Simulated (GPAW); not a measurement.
# Dielectric function of PbTe

PbTe (space group Fm3̄m, No. 225); a = 6.462 Å. The run used LDA in GPAW, with local fields in the random-phase approximation (RPA), on a mesh of 20 × 20 × 20 k-points, with Lorentzian lines of 0.20 eV full width, widened afterwards by a Gaussian of 0.25 eV to dampen the ripples of the k-mesh.

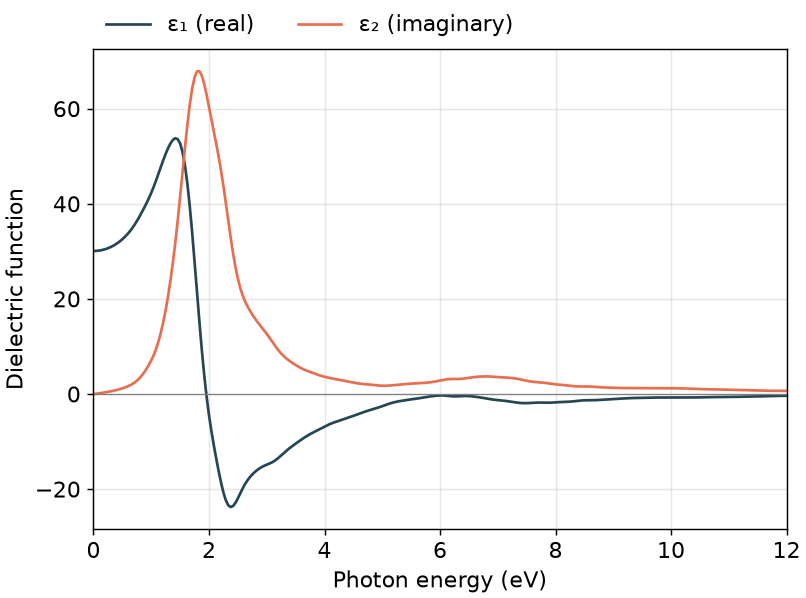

## Exercises

1. What refractive index does the plot give for light well below the gap?
2. At which photon energy is ε₂ largest?

## Answers

1. √30.02 = 5.48.
2. At 1.8 eV.

Small bumps, above all near the onset, can be left over from the k-mesh. Two errors of the gap work against each other: LDA as a rule makes it too small, and leaving out spin–orbit coupling, which is sizeable for Pb and Te, as a rule makes it too large.

Unless a measurement is named, the values are calculated.

Measured cost of this study's runs, whether or not they are used above (GPAW, LDA, TePb, 2 atoms, cutoff 450 eV), all on 1 thread of Intel Xeon Platinum 8488C (Sapphire Rapids), shared host:

| run | k-mesh | local-field cutoff | wall time |
| --- | --- | --- | --- |
| SCF | 6×6×6 | – | 7.3 s |
| states at fixed density | 20×20×20 | – | 6.4 min |
| dielectric function | 20×20×20 | 100 eV | 69 s |

Each time is that of one step. Some steps read the files of earlier runs, which need not all be listed here.
